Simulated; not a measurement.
**InH− (doublet): trial inputs and their diagnosis at distance In1–H2 = 4.120 Å**

2 inputs are run for InH− (doublet) as typed; the log has to tell whether the result can be used and what must change.

Computed with an electronic-structure code, Gaussian basis. Level: the settings change from run to run.

18 further runs of the same task are left out: 1 for a known fault of the program, 12 that didn't finish, 5 set aside as unsound or not needed.

### 1 The system

The geometry derives from a PBE0/def2-TZVPD stationary point (not a proven minimum). One bond is set to the value named and the two fragments are kept rigid. No spin-orbit coupling is included. Elements past krypton take def2 core potentials.

2 atoms, charge -1, spin multiplicity 2.

Atoms are counted from 1 here; the program's logs count them from 0.

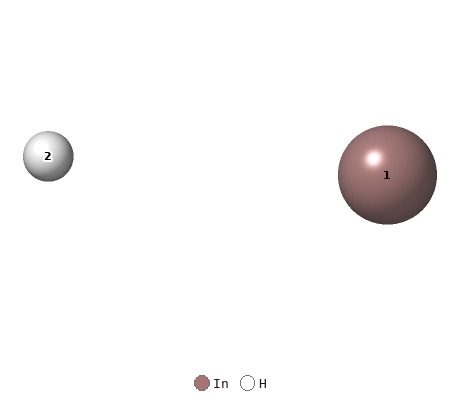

The structure; indium brown, hydrogen white; atoms are numbered from 1 in the order of the file.

### 2 Try 1

in.yaml reads:

```yaml
crystal:
  periodic: [false, false, false]
  atoms:
    - {symbol: In, position_ang: [0.000000, 0.000000, 0.000000]}
    - {symbol: H, position_ang: [0.000000, 0.000000, 4.120000]}
basis:
  gaussian: {orbitals: def2-SVPD}
total_charge: -1
magnetization: {spin_polarized: false, initial_magnetization: 1}
correlation: {method: ccsd_t, frozen_orbitals: {In: 0}}
```

On the command line:

```bash
$ dft run in.yaml --threads 1 --pin off --events-out ev --progress --plain --max-ram 2393MiB
```

Log:

```text
Functional definition: HF
  name "HF"
  cite "Fock, Z. Phys. 61, 126 (1930) doi:10.1007/BF01340294"
  parent pbe
  exchange = exact_x
  correlation = 0
Error: "frozen_orbitals" has no count for H
```

Run time: 0.03 s. Hardware: 1 thread of Arm Neoverse V2, shared host.

Diagnosis: The run was refused. The frozen-orbital counts are incomplete or too large. Cure: leave frozen_orbitals out, or give each element a count that its core has.

### 3 Try 2

in.yaml reads:

```yaml
crystal:
  periodic: [false, false, false]
  atoms:
    - {symbol: In, position_ang: [0.050000, 0.300000, 4.170000]}
    - {symbol: H, position_ang: [0.000000, 0.000000, 4.120000]}
basis:
  gaussian: {orbitals: def2-SVPD}
total_charge: -1
magnetization: {spin_polarized: true, initial_magnetization: 1}
correlation: {method: ccsdt, electrons: outside_noble_gas}
```

The command is unchanged.

Log, shortened:

```text
Functional definition: HF
  name "HF"
  cite "Fock, Z. Phys. 61, 126 (1930) doi:10.1007/BF01340294"
  parent pbe
[...]
797 factors; integrals over basis functions are off by at most 5.9e-8 eV
[...]
a density is far from that of the atoms, so the factors are made again for it
835 factors; integrals over basis functions are off by at most 1.3e-8 eV
[...]
mean field -4741.88083951 eV, -174.2609066899 hartree, gradient 4.7e-6 eV, S^2 1.719869; 25 other end points of the search recorded, 0 dependent functions left out
determinant -4741.88083951 eV, -174.2609066899 hartree, with singles and doubles -4743.53397405 eV, -174.3216582636 hartree
determinant -4741.79595472 eV, -174.2577872311 hartree, with singles and doubles -4743.49819866 eV, -174.3203435421 hartree
determinant -4741.78918937 eV, -174.2575386091 hartree, with singles and doubles -4743.52007667 eV, -174.3211475442 hartree
[...]
determinant -4741.79595472 eV, -174.2577872311 hartree, with singles and doubles -4743.51965202 eV, -174.3211319385 hartree
determinant -4741.78918937 eV, -174.2575386091 hartree, with singles and doubles -4743.54016046 eV, -174.3218856099 hartree
9 core orbitals not correlated: weight in the atoms' cores, before any rotation towards them, 0.976 or more for the frozen orbitals, at most 0.005 for the correlated occupied ones
reference -4741.78918937 eV, -174.2575386091 hartree; 3, 2 occupied and 28, 29 virtual orbitals, 835 factors
second order -1.16235944 eV of doubles, -0.00000000 eV of singles
cycle   1  -1.45061963 eV  change   -2.9e-1 eV  update   6.8e-2
[...]
the amplitudes ended above the screening CCSD energy; trying again from the screening CCSD amplitudes
[...]
cycle  26  -2.18768517 eV  change   -4.0e-8 eV  update   1.4e-7
WARN: the amplitudes ended 0.514 eV above the screening CCSD of this reference; a lower solution may exist
WARN: these amplitudes may be one of several solutions (largest doubles amplitude 0.80, level shift 0.00 eV)
Total energy: -4743.02660564 eV, -174.3030128183 hartree
```

Run time: 23 s. Hardware: 1 thread of Arm Neoverse V2, shared host.

**Diagnosis.** The run converged, which proves nothing about the input. One atom lies on top of another. The shortest distance is 0.31 Å, against 4.12 Å in the geometry of step 1. Its energy belongs to another geometry. To mend it, restore its position.

### 4 How the runs ended

```
try                      level      ended                                                  cause    time
  1  CCSD(T) on ROHF/def2-SVPD    refused  the frozen-orbital counts are incomplete or too large  0.03 s
  2     CCSDT on UHF/def2-SVPD  converged                        one atom lies on top of another    23 s
```

1 refused, 1 converged. The input that converges on a wrong geometry or spin is the dangerous one: no error points at it, so geometry and ⟨S²⟩ have to be checked.
